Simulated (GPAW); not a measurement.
# Core-hole calculation of the O K edge in MnH2O2 (Cm), part 3 of 4

Wanted: the O K-edge spectrum of MnH2O2 (Cm), site by site, with its photon-energy scale.

GPAW 26.7.0; X-ray absorption from dipole matrix elements to empty bands, plane-wave PAW LDA+U.

So far. Step 4 (Spectrum without a core hole, O atom 5): Main maxima below 24 eV (height): 3.3 eV (1.25), 7.2 eV (2.33), 10.1 eV (1.35), 13.3 eV (0.82) and 21.6 eV (1.04). 

## 6. Spectrum with FCH, O atom 3

The holes are 5.7 Å apart. In GPAW the data set carries the hole's charge, so charge=0 means a charged cell and charge=-1 a neutral one. The excited electron is left out and a uniform background balances the charge. After the field has converged, empty bands are computed with the density fixed and the dipole matrix elements are summed.

Contents of xas.py:

```python
import numpy as np
from ase import Atoms
from ase.parallel import parprint, paropen
from gpaw import GPAW, PW, FermiDirac, Mixer, MixerDif, setup_paths
from gpaw.test import gen
setup_paths.insert(0, '.')
gen('O', name='fch1s', xcname='LDA', corehole=(1, 0, 1), write_xml=True)
from gpaw.mpi import world
world.barrier()

atoms = Atoms('Mn4O8H8',
    cell=[[-2.86188886, -1.65858663, -4.62648823],
     [-2.87922404, 1.65858663, 4.62648823],
     [0, 6.63434651, 0]],
    scaled_positions=[[0.07597355, 0.09823081, 0.99443569],
     [0.07597355, 0.09823081, 0.49443569],
     [0.57597355, 0.59823081, 0.74443569],
     [0.57597355, 0.59823081, 0.24443569],
     [0.35947691, 0.14971088, 0.80244151],
     [0.35947691, 0.14971088, 0.30244151],
     [0.85947692, 0.64971088, 0.55244151],
     [0.85947692, 0.64971088, 0.05244151],
     [0.29380533, 0.54767721, 0.93653203],
     [0.29380533, 0.54767721, 0.43653203],
     [0.79380533, 0.04767721, 0.68653203],
     [0.79380533, 0.04767721, 0.18653203],
     [0.46509624, 0.04622878, 0.85471686],
     [0.46509624, 0.04622878, 0.35471686],
     [0.96509624, 0.54622878, 0.60471686],
     [0.96509624, 0.54622878, 0.10471687],
     [0.18986416, 0.6527645, 0.88427491],
     [0.18986416, 0.6527645, 0.38427491],
     [0.68986416, 0.1527645, 0.63427491],
     [0.68986416, 0.1527645, 0.13427491]],
    magmoms=[4.0, 4.0, -4.0, -4.0, 0.0, 0.0, 0.0, 0.0, 0.0, 0.0, 0.0, 0.0, 0.0, 0.0, 0.0, 0.0, 0.0, 0.0, 0.0, 0.0],
    pbc=True)
atoms.calc = calc = GPAW(legacy_gpaw=True, mode=PW(500), xc='LDA', setups={'Mn': ':d,3.9', 4: 'fch1s'},
    kpts={'size': (3, 3, 2), 'gamma': True}, occupations=FermiDirac(0.02),
    charge=0, mixer=MixerDif(0.05, 8, 50), maxiter=150,
    convergence={'density': 0.0001}, txt='scf.txt')
energy = atoms.get_potential_energy() + calc.get_reference_energy()
ef = calc.get_fermi_level()
out = dict(energy=energy, fermi=ef, forces=atoms.get_forces().tolist(), magmoms=atoms.get_magnetic_moments().tolist())
parprint(f'all-electron energy {energy:.4f} eV, Fermi level {ef:.4f} eV')
ev = np.array([[calc.get_eigenvalues(k, s) for k in range(len(calc.get_ibz_k_points()))] for s in range(calc.get_number_of_spins())])
out['homo'], out['lumo'], out['counts'] = ev[ev < ef].max(), ev[ev > ef].min(), sorted(set((ev < ef).sum((0, 2)).tolist()))
out['filled'] = (ev[:, 0] < ef).sum(1).tolist()

from ase.units import Ha
from gpaw.xas import dipole_matrix_elements
nb = int(calc.get_number_of_electrons() / 2) + 128
top, nb = nb, nb + 8 + nb // 12
nscf = calc.fixed_density(kpts={'size': (3, 3, 3), 'gamma': True}, nbands=nb,
    convergence={'bands': top, 'eigenstates': 1e-5}, maxiter=60, txt='nscf.txt')
cell = atoms.cell.array
ops = [cell.T @ U.T @ np.linalg.inv(cell.T) for U in nscf.wfs.kd.symmetry.op_scc]
filled = [58, 58]  # bands filled in the ground state, by spin
E = np.arange(-6, 34, 0.1)
fwhm = np.interp(E, [4, 25], [0.9, 3.5])
Y, X, zero, highest = 0, 0, 1e9, 1e9
for spin in range(nscf.get_number_of_spins()):
    wfs = nscf.wfs
    A = dipole_matrix_elements(wfs.setups[4])
    eps = np.zeros((wfs.kd.nibzkpts, nb))
    d = np.zeros((3, A.shape[1], wfs.kd.nibzkpts, nb), complex)
    for kpt in wfs.kpt_u:
        if kpt.s == spin and 4 in kpt.P_ani:
            eps[kpt.k] = kpt.eps_n * Ha
            d[:, :, kpt.k] = (kpt.weight * wfs.nspins / 2) ** 0.5 * np.inner(A, kpt.P_ani[4])
    world.sum(eps)
    world.sum(d)
    T = np.einsum('amkn,bmkn->abkn', d, d.conj()).real
    T = sum(np.einsum('ai,ijkn,bj->abkn', R, T, R) for R in ops) / len(ops)
    empty = np.ones_like(eps, bool) & (np.arange(nb) >= filled[spin])
    zero, highest = min(zero, eps[empty].min()), min(highest, eps[:, top - 1].min())
    lines = [(eps, T, empty)] if spin == 0 else lines + [(eps, T, empty)]
for eps, T, empty in lines:
    f = np.einsum('aakn->akn', T).reshape(3, -1)
    x = eps.ravel() - zero
    w = np.interp(x, E, fwhm) / 2.35482
    g = np.exp(-0.5 * ((E[:, None] - x) / w) ** 2) / (w * (2 * np.pi) ** 0.5)
    Y = Y + (f * empty.ravel()) @ g.T
    X = X + (f * ~empty.ravel()) @ g.T
out.update(E=E.round(2).tolist(), xas=Y.tolist(), xes=X.tolist(), zero=zero, valid=highest - zero, nk=len(eps), nb=nb)
for i in range(0, len(E), 10):
    parprint(f'{E[i]:7.2f}', *(f'{v:10.3e}' for v in Y[:, i]))
import json
with paropen('out.json', 'w') as f:
    json.dump(out, f)
```

Launch:

```
> OMP_NUM_THREADS=1 mpirun -n 4 gpaw python xas.py
```

Numbers of over 12 decimals in the logs are rounded to 6 here.

The program printed:

```text
Input parameters:
  convergence: {density: 0.0001}
  kpts: {gamma: True,
         size: (3, 3, 2)}
  maxiter: 150
  mixer: {backend: pulay,
          beta: 0.05,
          method: difference,
          nmaxold: 8,
          weight: 50}
  mode: {ecut: 500.0,
         name: pw}
  occupations: {fixmagmom: False,
                name: fermi-dirac,
                width: 0.02}
  setups: {4: fch1s,
           Mn: :d,3.9}

Initialize ...

[... PAW data sets ...]

Reference energy: -141591.517384  # eV

Spin-polarized calculation.
Initial magnetic moment: 0.000000

[... convergence settings ...]
Symmetries present (total): 1
  [... symmetry matrices ...]

18 k-points: 3 x 3 x 2 Monkhorst-Pack grid + [0.000000,0.000000,1/4]
10 k-points in the irreducible part of the Brillouin zone
       k-points in crystal coordinates                weights
   0:     0.00000000    0.00000000    0.00000000          1/18
   1:     0.00000000    0.00000000    0.50000000          1/18
   2:     0.00000000    0.33333333    0.00000000          2/18
   3:     0.00000000    0.33333333    0.50000000          2/18
   4:     0.33333333   -0.33333333    0.00000000          2/18
   5:     0.33333333   -0.33333333    0.50000000          2/18
   6:     0.33333333    0.00000000    0.00000000          2/18
   7:     0.33333333    0.00000000    0.50000000          2/18
   8:     0.33333333    0.33333333    0.00000000          2/18
   9:     0.33333333    0.33333333    0.50000000          2/18

Wave functions: Plane wave expansion
  Cutoff energy: 500.000 eV
  Number of coefficients (min, max): 4448, 4502
  Pulay-stress correction: 0.000000 eV/Ang^3 (de/decut=0.000000)
  Using FFTW library
  Wavefunction extrapolation:
    Improved wavefunction reuse through dual PAW basis

Occupation numbers: Fermi-Dirac:
  width: 0.0200  # eV

Eigensolver
   Davidson(niter=2)

Densities:
  Coarse grid: 30*30*35 grid
  Fine grid: 60*60*70 grid
  Total Charge: 1.000000

Density mixing:
  Method: difference
  Backend: pulay
  Linear mixing parameter: 0.05
  old densities: 8
  Width of damping distribution: 1.1
  Damping of long wavelength oscillations: 50

[... Hamiltonian set-up ...]
Number of atoms: 20
Number of atomic orbitals: 92
Number of bands in calculation: 74
Number of valence electrons: 116
Bands to converge: occupied

... initialized

Initializing position-dependent things.

Density initialized from atomic densities
Creating initial wave functions:
  74 bands from LCAO basis set

                H
                O
              H      Mn
             MO

                 O Mn
         O Mn    H
         H     O
       O      HH
       H      O
            H
            O

Atomic positions and initial magnetic moments

Positions:
   0 Mn    -0.500256    6.634347    0.102973    ( 0.0000,  0.0000,  4.0000)
   1 Mn    -0.500256    3.317173    0.102973    ( 0.0000,  0.0000,  4.0000)
   2 Mn    -3.370813    4.975760    0.102973    ( 0.0000,  0.0000, -4.0000)
   3 Mn    -3.370813    1.658587    0.102973    ( 0.0000,  0.0000, -4.0000)
   4 O     -1.459834    4.975760   -0.970480    ( 0.0000,  0.0000,  0.0000)
   5 O     -1.459834    1.658587   -0.970480    ( 0.0000,  0.0000,  0.0000)
   6 O     -4.330391    3.317173   -0.970480    ( 0.0000,  0.0000,  0.0000)
[...]
17 H     -2.422825    3.317173    2.141603    ( 0.0000,  0.0000,  0.0000)
  18 H     -2.414158    3.317173   -2.484885    ( 0.0000,  0.0000,  0.0000)
  19 H     -2.414158   -0.000000   -2.484885    ( 0.0000,  0.0000,  0.0000)

Unit cell:
           periodic     x           y           z      points  spacing
  1. axis:    yes   -2.861889   -1.658587   -4.626488    30     0.1625
  2. axis:    yes   -2.879224    1.658587    4.626488    30     0.1627
  3. axis:    yes    0.000000    6.634347    0.000000    35     0.1784

  Lengths:   5.687329   5.696072   6.634347
[...]
Total magnetic moment: (0.000000, 0.000000, -0.000000)
Local magnetic moments:
   0 Mn ( 0.000000,  0.000000,  4.512781)
   1 Mn ( 0.000000,  0.000000,  4.512806)
   2 Mn ( 0.000000,  0.000000, -4.505455)
   3 Mn ( 0.000000,  0.000000, -4.503996)
   4 O  ( 0.000000,  0.000000, -0.131645)
   5 O  ( 0.000000,  0.000000,  0.016122)
   6 O  ( 0.000000,  0.000000, -0.016127)
   7 O  ( 0.000000,  0.000000, -0.014567)
   8 O  ( 0.000000,  0.000000, -0.016087)
   9 O  ( 0.000000,  0.000000, -0.016297)
  10 O  ( 0.000000,  0.000000,  0.014553)
  11 O  ( 0.000000,  0.000000,  0.024595)
  12 H  ( 0.000000,  0.000000,  0.017745)
  13 H  ( 0.000000,  0.000000,  0.001140)
  14 H  ( 0.000000,  0.000000, -0.001169)
  15 H  ( 0.000000,  0.000000, -0.001149)
  16 H  ( 0.000000,  0.000000, -0.001095)
  17 H  ( 0.000000,  0.000000, -0.001092)
  18 H  ( 0.000000,  0.000000,  0.001301)
  19 H  ( 0.000000,  0.000000,  0.001169)

Energy contributions relative to reference atoms: (reference = -141591.517384)

Kinetic:       +149.305439
Potential:     -153.955747
External:        +0.000000
XC:            -158.395983
Entropy (-ST):   -0.000000
Local:           +0.315661
SIC:             +0.000000
--------------------------
Free energy:   -162.730630
Extrapolated:  -162.730630

Spin contamination: 10.127360 electrons
Showing only first 2 kpts
                      Up                     Down
 Kpt  Band  Eigenvalues  Occupancy  Eigenvalues  Occupancy
  0    56      2.72313    1.00000      3.15180    1.00000
  0    57      2.86802    1.00000      3.35748    1.00000
  0    58      4.80609    0.00000      4.75974    0.00000
  0    59      7.84526    0.00000      7.61787    0.00000

  1    56      2.78289    1.00000      3.12828    1.00000
  1    57      2.82560    1.00000      3.21599    1.00000
  1    58      6.14394    0.00000      6.04307    0.00000
  1    59      6.74255    0.00000      6.81273    0.00000

Fermi level: 4.33093

Gap: 1.187 eV
Transition (v -> c):
  (s=1, k=6, n=57, [0.33, 0.00, 0.00]) -> (s=1, k=0, n=58, [0.00, 0.00, 0.00])
Direct/indirect transitions are different
Direct gap: 1.402 eV
Transition at: (s=1, k=0, n=57, [0.00, 0.00, 0.00])

Forces in eV/Ang:
  0 Mn    0.78558    1.52923    0.89537
  1 Mn    0.70005   -1.52490    1.04750
  2 Mn   -1.47746   -0.13752    0.93659
  3 Mn   -0.07800    0.13354   -0.06408
  4 O     0.01593   -0.00274   -0.79362
  5 O     0.12061   -0.00028    0.89205
  6 O    -0.04232    0.42657    0.89993
[...]
17 H     0.05304    0.08028    0.86488
 18 H    -0.31702   -0.39761    0.74533
 19 H    -0.24487    0.39255    0.73787
Scalar-relativistic atomic LDA calculation for O (Oxygen, Z=8)
Core hole in 1s state (1s occupation: 1.0)
300 radial gridpoints.
|------------------------------------------------|
|------------------------------------------------|
[... the atom generator's iteration count ...]

Energy contributions:
-------------------------
Kinetic:      +54.046737
XC:            -5.876031
Potential:   -102.458324
-------------------------
Total:        -54.287618

state      eigenvalue         ekin         rmax
-----------------------------------------------
1s^1.0 :   -21.731873    30.611423        0.127
2s^2.0 :    -1.594915     4.066245        0.801
2p^4.0 :    -1.067100     3.825706        0.682
-----------------------------------------------
(units: Bohr and Hartree)

Generating PAW setup
Kinetic energy of the core from tauc = 30.636371
Cutoffs:
rc(s)=1.300
rc(p)=1.130
rc(d)=1.170
rc(vbar)=1.300
rc(comp)=1.260
rc(nct)=1.300

Kinetic energy of the core states: 30.611423
Charge: 1.0
Core electrons: 1.0
Valence electrons: 6.0
Pseudo-core charge: 0.000198
Shape function alpha=6.299
Pseudo-electron charge 5.280306
state    eigenvalue         norm
--------------------------------
2s(2) :    -1.594915     1.065643
*s    :    -0.594915
2p(4) :    -1.067100     0.787205
*p    :    -0.067100
*d    :     0.000000
--------------------------------

Diagonalizing with gridspacing h=0.050

state   all-electron     PAW
-------------------------------
2s:      -1.594915    -1.596334
2p:      -1.067100    -1.073375
*d:                   -0.060686
*f:                   -0.013559
-------------------------------
all-electron energy -141754.2480 eV, Fermi level 4.3309 eV
  -6.00  5.059e-62  1.066e-64  9.987e-60
  -5.00  1.141e-45  3.229e-48  2.339e-43
  -4.00  2.742e-32  1.046e-34  5.902e-30
  -3.00  7.016e-22  3.617e-24  1.609e-19
  -2.00  1.913e-14  1.377e-16  4.752e-12
  -1.00  5.588e-10  4.419e-11  1.527e-07
  -0.00  1.193e-07  4.067e-07  7.945e-06
[...]
31.00  8.217e-05  8.150e-05  1.072e-04
  32.00  8.679e-05  8.731e-05  1.240e-04
  33.00  9.009e-05  9.015e-05  1.318e-04
[key lines of the parts left out:]
Converged after 20 iterations.
Dipole moment: (18.473460, -7.089492, -19.971560) |e|*Ang
```

It took 3.7 min on 4 MPI ranks of Arm Neoverse V2, shared host; peak memory 0.62 GiB.

The O K spectrum, O atom 3, full core hole (charged cell) (energy from the lowest empty level; intensity scaled to a mean of 1 over the first 20 eV; polarised curves are means over the symmetry-equivalent atoms):

| E (eV) | isotropic | ε ∥ x | ε ∥ y | ε ∥ z |
| --- | --- | --- | --- | --- |
| -2.0 | 0.00 | 0.00 | 0.00 | 0.00 |
| -0.5 | 0.01 | 0.00 | 0.00 | 0.02 |
| 1.0 | 0.49 | 0.09 | 0.08 | 1.30 |
| 2.5 | 1.22 | 1.01 | 1.04 | 1.61 |
| 4.0 | 2.16 | 1.27 | 1.52 | 3.70 |
| 5.5 | 1.88 | 1.66 | 1.34 | 2.65 |
| 7.0 | 1.48 | 1.31 | 1.43 | 1.69 |
| 8.5 | 0.96 | 0.81 | 0.86 | 1.20 |
| 10.0 | 0.77 | 0.64 | 0.57 | 1.09 |
| 11.5 | 0.59 | 0.60 | 0.56 | 0.61 |
| 13.0 | 0.65 | 0.87 | 0.82 | 0.27 |
| 14.5 | 0.55 | 0.61 | 0.70 | 0.35 |
| 16.0 | 0.51 | 0.39 | 0.39 | 0.76 |
| 17.5 | 0.73 | 0.49 | 0.47 | 1.22 |
| 19.0 | 0.88 | 0.56 | 0.58 | 1.51 |
| 20.5 | 0.98 | 0.80 | 0.81 | 1.33 |
| 22.0 | 0.99 | 1.06 | 1.04 | 0.85 |
| 23.5 | 0.90 | 1.12 | 1.11 | 0.48 |
| 25.0 | 0.84 | 1.05 | 1.06 | 0.40 |
| 26.5 | 0.81 | 0.94 | 0.96 | 0.52 |
| 28.0 | 0.73 | 0.76 | 0.78 | 0.65 |
| 29.5 | 0.63 | 0.61 | 0.61 | 0.69 |
| 31.0 | 0.67 | 0.61 | 0.60 | 0.80 |

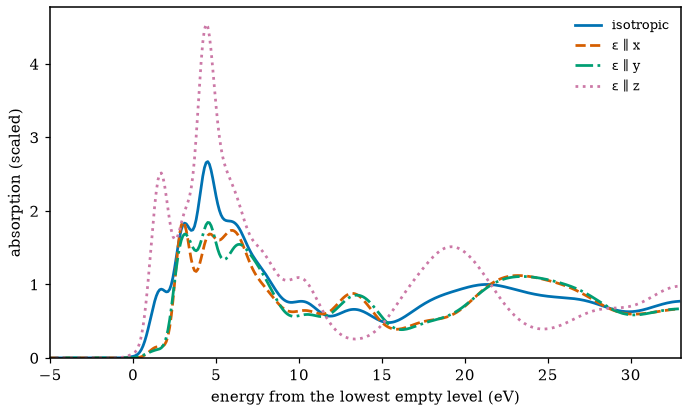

The O K edge, O atom 3, full core hole (charged cell): main maxima at 3.1, 4.5 and 21.3 eV.

Main maxima below 24 eV (height): 3.1 eV (1.83), 4.5 eV (2.67), 13.3 eV (0.66) and 21.3 eV (1.00). 

The hole costs E(hole) − E(ground) = 521.90 eV, and the lowest empty level of the hole cell on the spectrum's mesh lies at 4.76 eV, which puts the zero at 526.66 eV.

## 7. Spectrum with FCH, O atom 5

The holes are 5.7 Å apart. The excited electron is left out and a uniform background balances the charge. After the field has converged, empty bands are computed with the density fixed and the dipole matrix elements are summed.

xas.py, as its differences from that of step 6:

```diff
@@ -36,3 +36,3 @@
     pbc=True)
-atoms.calc = calc = GPAW(legacy_gpaw=True, mode=PW(500), xc='LDA', setups={'Mn': ':d,3.9', 4: 'fch1s'},
+atoms.calc = calc = GPAW(legacy_gpaw=True, mode=PW(500), xc='LDA', setups={'Mn': ':d,3.9', 8: 'fch1s'},
     kpts={'size': (3, 3, 2), 'gamma': True}, occupations=FermiDirac(0.02),
@@ -62,3 +62,3 @@
     wfs = nscf.wfs
-    A = dipole_matrix_elements(wfs.setups[4])
+    A = dipole_matrix_elements(wfs.setups[8])
     eps = np.zeros((wfs.kd.nibzkpts, nb))
@@ -66,5 +66,5 @@
     for kpt in wfs.kpt_u:
-        if kpt.s == spin and 4 in kpt.P_ani:
+        if kpt.s == spin and 8 in kpt.P_ani:
             eps[kpt.k] = kpt.eps_n * Ha
-            d[:, :, kpt.k] = (kpt.weight * wfs.nspins / 2) ** 0.5 * np.inner(A, kpt.P_ani[4])
+            d[:, :, kpt.k] = (kpt.weight * wfs.nspins / 2) ** 0.5 * np.inner(A, kpt.P_ani[8])
     world.sum(eps)
```

The program printed:

```text
Input parameters:
  convergence: {density: 0.0001}
  kpts: {gamma: True,
         size: (3, 3, 2)}
  maxiter: 150
  mixer: {backend: pulay,
          beta: 0.05,
          method: difference,
          nmaxold: 8,
          weight: 50}
  mode: {ecut: 500.0,
         name: pw}
  occupations: {fixmagmom: False,
                name: fermi-dirac,
                width: 0.02}
  setups: {8: fch1s,
           Mn: :d,3.9}

[...]
2s:      -1.594915    -1.596334
2p:      -1.067100    -1.073375
*d:                   -0.060686
*f:                   -0.013559
-------------------------------
all-electron energy -141754.2810 eV, Fermi level 4.2682 eV
  -6.00  4.000e-64  1.331e-63  8.991e-60
  -5.00  9.549e-48  2.995e-47  2.025e-43
  -4.00  2.778e-34  7.170e-34  4.860e-30
  -3.00  1.177e-23  1.826e-23  1.250e-19
[...]
32.00  8.652e-05  8.675e-05  1.225e-04
  33.00  9.020e-05  9.038e-05  1.313e-04
[key lines of the parts left out:]
Converged after 22 iterations.
Dipole moment: (18.271308, -7.220517, -19.196485) |e|*Ang
Free energy:   -162.763640
Fermi level: 4.26821
```

The job ended after 3.7 min (4 MPI ranks; peak memory 0.62 GiB).

The O K spectrum, O atom 5, full core hole (charged cell) (energy from the lowest empty level; intensity scaled to a mean of 1 over the first 20 eV; polarised curves are means over the symmetry-equivalent atoms):

| E (eV) | isotropic | ε ∥ x | ε ∥ y | ε ∥ z |
| --- | --- | --- | --- | --- |
| -2.0 | 0.00 | 0.00 | 0.00 | 0.00 |
| -0.5 | 0.00 | 0.00 | 0.00 | 0.01 |
| 1.0 | 0.38 | 0.08 | 0.07 | 1.00 |
| 2.5 | 1.12 | 0.78 | 0.90 | 1.68 |
| 4.0 | 2.00 | 1.27 | 1.46 | 3.26 |
| 5.5 | 1.93 | 1.63 | 1.40 | 2.76 |
| 7.0 | 1.53 | 1.37 | 1.42 | 1.80 |
| 8.5 | 0.99 | 0.82 | 0.93 | 1.24 |
| 10.0 | 0.76 | 0.62 | 0.58 | 1.08 |
| 11.5 | 0.60 | 0.60 | 0.57 | 0.65 |
| 13.0 | 0.65 | 0.86 | 0.81 | 0.28 |
| 14.5 | 0.57 | 0.64 | 0.73 | 0.34 |
| 16.0 | 0.51 | 0.39 | 0.40 | 0.74 |
| 17.5 | 0.72 | 0.49 | 0.47 | 1.21 |
| 19.0 | 0.88 | 0.56 | 0.58 | 1.51 |
| 20.5 | 0.98 | 0.79 | 0.80 | 1.35 |
| 22.0 | 0.99 | 1.06 | 1.03 | 0.88 |
| 23.5 | 0.91 | 1.13 | 1.09 | 0.50 |
| 25.0 | 0.84 | 1.07 | 1.05 | 0.40 |
| 26.5 | 0.81 | 0.96 | 0.96 | 0.51 |
| 28.0 | 0.74 | 0.77 | 0.79 | 0.65 |
| 29.5 | 0.64 | 0.61 | 0.61 | 0.69 |
| 31.0 | 0.67 | 0.61 | 0.60 | 0.79 |

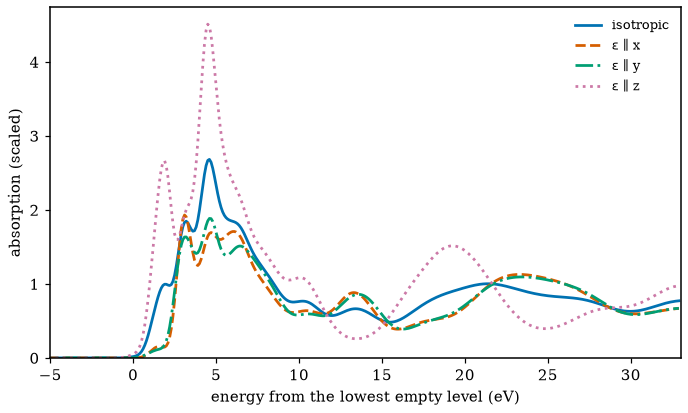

The O K edge, O atom 5, full core hole (charged cell): main maxima at 3.2, 4.6 and 21.4 eV.

Main maxima below 24 eV (height): 3.2 eV (1.85), 4.6 eV (2.68), 13.4 eV (0.66) and 21.4 eV (1.00). 

The hole costs E(hole) − E(ground) = 521.87 eV, and the lowest empty level of the hole cell on the spectrum's mesh lies at 4.68 eV, which puts the zero at 526.55 eV.

(Continued in part 4 of 4.)

[Banner, clock and machine lines of the logs are left out without a mark of their own.]

[Logs are printed without paths, hosts, clocks, repeated set-up lines and the standing remarks that a program may print on its own settings, such as how far it seeks lower states.]

[Hosts, paths, dates, database ids (printed as entryN), source tags and the programs' standing remarks are cut or masked in the printed files.]

[Lists of maxima count a maximum above −3 eV only where it reaches 4 % of the highest in the window and stands out from its surroundings by 2 % of it (1.5 % where it reaches 55 %); shoulders and weaker maxima are passed over, and of the rest the first, up to two pre-edge ones and the few strongest are named.]
